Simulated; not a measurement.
# Single-point calculation of Al₂C₃

- system: Al₂C₃ (5 atoms in the cell)
- method: DFT, PBE, plane waves, PAW, no spin polarisation

The structure was made by a generator, so it may or may not be a known phase. Figures and captions count atoms from 1; the log counts them from 0 in places.

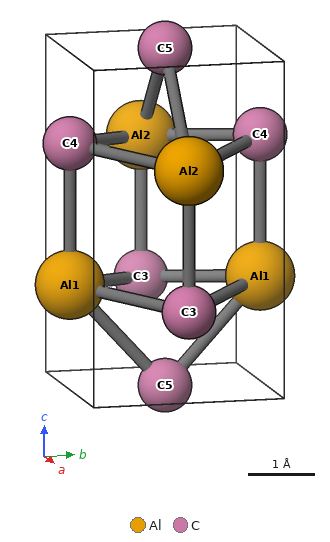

Fig. 1: The structure as given in the input (ball-and-stick view of the cell of the calculation, seen slightly off an axis; atoms are numbered from 1 in the order of the input).

Results in brief

```tsv
quantity	value
outcome	converged
space group (tolerance 0.01 Å)	P-4m2 (115)
electrons treated	18
free energy	−1821.2550 eV
Fermi energy	10.744 eV
gap on the k-point mesh	none (metallic)
pressure	0.01 GPa
largest force (length of the vector)	under 0.001 eV/Å
hardware	1 thread of Intel Xeon @ 2.70GHz, 189 GiB of memory available, shared host
wall time	11 s
peak memory	0.4 GiB
```

Settings chosen away from the usual ones: accuracy set to medium; basis.ecutwfc removed.

Input file
```yaml
crystal:
  lattice:
    - [2.9822753283, 0.0, 0.0]
    - [0.0, 2.9822753283, 0.0]
    - [0.0, 0.0, 5.2180717258]
  atoms:
    - { symbol: Al, position: [0.5, 0.0, 0.3114060854] }
    - { symbol: Al, position: [0.0, 0.5, 0.6885939146] }
    - { symbol: C, position: [0.0, 0.5, 0.2696433652] }
    - { symbol: C, position: [0.5, 0.0, 0.7303566348] }
    - { symbol: C, position: [0.5, 0.5, 0.0] }
kpoints:
  mp_grid: { grid: [12, 12, 8] }
hamiltonian:
  xc: pbe
scf:
  occupations: { method: gaussian, width: 0.1 }
output:
  forces: true
  eigenvalues: true
  stress: true
accuracy: medium
```

Run as:
```bash
dft run input.yaml --threads 1 --pin off --max-ram 2560MiB --backend cpu --events-out ev --progress --plain --runs-dir out
```

The program's output
```
Engine: dft, x86_64-unknown-linux-gnu
Pseudopotentials: kind: paw
Pseudopotential: Al, paw, valence charge 3, recommended cutoff 420 eV (normal), Al.paw
Pseudopotential: C, paw, valence charge 4, recommended cutoff 420 eV (normal), C.paw
Functional definition: PBE
  parameter kappa = 0.804
  parameter beta = 0.06672455060314922
  exchange = pbe_x(kappa = kappa, mu = beta*pi^2/3)
  correlation = pbe_c(beta = beta)
Crystal: 5 atoms, lattice volume = 46.409 Å³
Basis set: ecut = 420 eV, 861 PW (Γ), exchange–correlation on 40×40×72 points (8 copies of the dense FFT grid, shifted against one another)
Bands: 14, of which v1, the nominal top of the filled ones, is band 9 counted from 1 (8 counted from 0)
Symmetry: 8 space group operations
Space group: P-4m2 (ITA 115), of the structure as read, at distance tolerance 3.6e-5 Å
k-points: 140 of 1152 (time reversal used)
Non-local potential: Al, projectors of the file, l = 0: 2, l = 1: 2, l = 2: 1
Non-local potential: C, projectors of the file, l = 0: 2, l = 1: 2, l = 2: 1
PAW form: soft (Blöchl's): semilocal exchange-correlation on the pseudo side does not see the compensation charge
PAW one-centre angular grid: Al, 110 points (default); XC on 64 Gauss nodes
PAW one-centre angular grid: C, 110 points (default); XC on 64 Gauss nodes
Initial density: superposition of atomic densities (neutral atoms: chi_scale 0, normalization atom), corrected by the library's trained network
Initial wavefunctions: pseudopotential atomic-orbital guess
Functional: x = pbe(κ = 0.804, μ = 0.2195149727645171), c = pbe(β = 0.06672455060314922)
SCF iter   1: F=—  HF=-1821.258192 eV  |F-HF|=—  |Δ(HF+E_count)|=         —  Δρ=7.64e-3  dr2=2.02e-2  ethr=1.77e-3  ⟨swp⟩=5.4  Hψ=12027  notcnv=0
preconditioner: auto → none  [metal: Δε(μ)=0.003 eV  Ē_g=10.383 eV  σ=0.100 eV  W_gap=0.02  n_scr=6 (ndim 8)  ℏωp=23.1 eV  f_vac=0.000  D(μ)=1.64/eV (n_scr^D=16)  sad-step TF]
SCF iter   2: F=—  HF=-1821.255950 eV  |F-HF|=—  |Δ(HF+E_count)|=   2.24e-3  Δρ=4.21e-3  dr2=6.86e-3  ethr=1.12e-4  ⟨swp⟩=1.0  Hψ=3080  notcnv=0
SCF iter   3: F=—  HF=-1821.254941 eV  |F-HF|=—  |Δ(HF+E_count)|=   1.01e-3  Δρ=4.82e-4  dr2=2.50e-4  ethr=3.81e-5  ⟨swp⟩=2.1  Hψ=2880  notcnv=0
SCF iter   4: F=—  HF=-1821.254882 eV  |F-HF|=—  |Δ(HF+E_count)|=   5.89e-5  Δρ=1.09e-4  dr2=1.02e-5  ethr=1.39e-6  ⟨swp⟩=2.1  Hψ=2759  notcnv=0
SCF iter   5: F=—  HF=-1821.254953 eV  |F-HF|=—  |Δ(HF+E_count)|=   7.11e-5  Δρ=3.58e-5  dr2=3.29e-7  ethr=5.66e-8  ⟨swp⟩=2.1  Hψ=2883  notcnv=0
SCF iter   6: F=-1821.254954 eV  HF=-1821.254954 eV  |F-HF|=1.32e-8  |Δ(HF+E_count)|=   7.00e-7  Δρ=5.53e-6  dr2=1.29e-8  ethr=5.56e-10  ⟨swp⟩=7.7  Hψ=10307  notcnv=0
SCF 1 converged in 6 iterations: F = -1821.254954 eV  dr2 = 1.29e-8
  greatest PAW one-centre occupation: 0.714 electrons in one spin orbital (limit 2), on the C atom at site 4 (counted from 0), in its partial waves of l = 0
SCF converged after 6 iterations
Free energy (F): -1821.254954 eV
Harris-Foulkes:  -1821.254954 eV  (|F-HF|=1.32e-8)
Internal energy: -1821.246887 eV  (E = F + TS)
E sigma→0 (E₀):  -1821.250920 eV
Entropy (-TS):   -0.008067 eV (-1.613 meV/atom)
Fermi energy:    10.744002 eV
--- Per-component energies (eV) ---
  E_band       = 68.070703
  E_kinetic    = 308.048522
  E_local      = -219.798878  (includes V_loc(G=0)·N_el)
  E_nonlocal   = 101.027898
  E_hartree    = 70.094026
  E_xc         = -224.470412
  E_vxc        = -237.802297  (∫ρ·V_xc dr)
  E_paw        = -1229.509168  (= ΣΔE_a)
  E_vpaw       = -23.593545  (= ΣTr[D̂ρ^β])
  E_aug_tail   = 0.000012  (compensation charges beyond the density's cutoff)
  E_ewald      = -626.638887
  E_smearing   = -0.008067  (= −TS)
  E_closure    = 0.000000  (closes the sum)
  Σ components = -1821.254954   (vs F -1821.254954, Δ=0.00e0)
--- Forces (eV/Å), atoms counted from 1 ---
  atom   1  Al    -0.00000000     0.00000000    -0.00044698
  atom   2  Al     0.00000000     0.00000000     0.00044698
  atom   3  C      0.00000000     0.00000000    -0.00012662
  atom   4  C      0.00000000     0.00000000     0.00012662
  atom   5  C     -0.00000000     0.00000000     0.00000000
  max |Σ_I F_I| component: 3.19e-16 eV/Å
--- Stress (GPa, compression-positive) ---
        0.015319       0.000000      -0.000000
        0.000000       0.015319       0.000000
       -0.000000       0.000000      -0.007628
  P = ⅓ Tr σ = 0.0077 GPa (0.077 kbar)
--- Band table (eV; the first three rows and the last of 140) ---
  k-point 0: bands = ["-6.0449", "-2.3252", "-0.4194", "6.7048", "6.7048", "7.9005", "9.7037", "9.7037", "9.9765", "12.1981", "12.3065", "12.3065", "14.3700", "14.7003"]
  k-point 1: bands = ["-5.9789", "-2.7402", "0.1029", "6.7504", "6.7504", "7.3988", "9.5077", "9.5077", "10.2516", "12.2137", "12.5260", "12.5260", "14.3991", "14.8031"]
  k-point 2: bands = ["-5.7864", "-3.4541", "1.1366", "6.3405", "6.8765", "6.8765", "9.0918", "9.0918", "10.7017", "12.2031", "12.9916", "12.9916", "14.3729", "15.2750"]
  k-point 139: bands = ["-0.9113", "-0.0247", "-0.0247", "2.2226", "4.1816", "4.8079", "4.8079", "5.4548", "9.9680", "10.9066", "11.7110", "11.7110", "14.7484", "14.7485"]
```

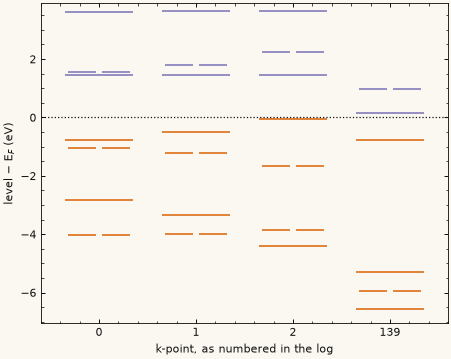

Fig. 2: Kohn–Sham levels near the Fermi level (dotted) at the few k-points that the log prints; levels within 0.02 eV of each other stand side by side. The system is metallic on the full mesh.
